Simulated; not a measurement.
# How the magnetic order of KCrF₃ melts

KCrF₃, tetragonal, space group P4/mmm (No. 123), a = 4.094 Å and c = 4.601 Å. Classical Heisenberg spins (576 of them), simulated by Monte Carlo with exchange couplings computed with LDA with a Hubbard term (U − J = 2.8 eV on Cr, a chosen value on which the result depends).

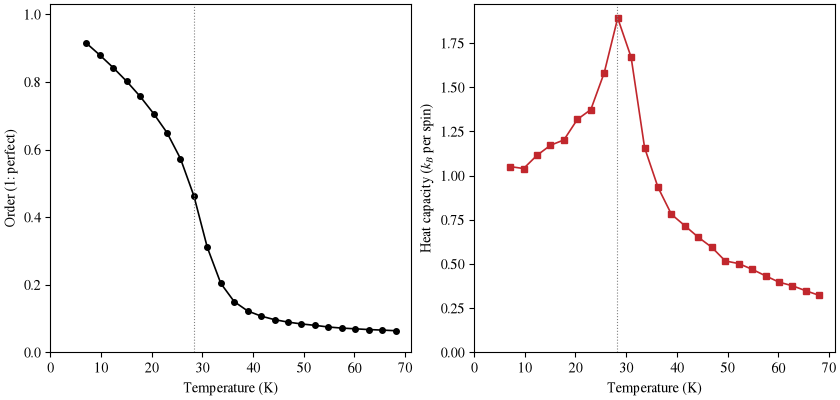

The heat capacity peaks near 28 K, where the antiferromagnetic order breaks down; the grid of temperatures makes this uncertain by some 3 K. Mean-field theory with the same couplings puts the transition at 59 K, about 110 % higher, because it leaves out the fluctuations of neighbouring spins. Couplings and temperature belong to the order that was computed; the real material may order differently. Above the peak a little order remains because the simulated piece of crystal is finite, and the scatter of the points is statistical. Towards low temperature the heat capacity tends to one k_B per spin, not to zero: the spins are classical vectors.

Whether KCrF₃ takes this structure at room conditions isn't tested here.

The run (SCF, exchange couplings and bands, from a saved state, LDA+U, spin-polarised, KCrF3, 10 atoms, k-mesh 3×6×6, cutoff 420 eV) took 7.5 min on 4 threads of Arm Neoverse V1, shared host. The earlier runs whose files it reads are not counted.
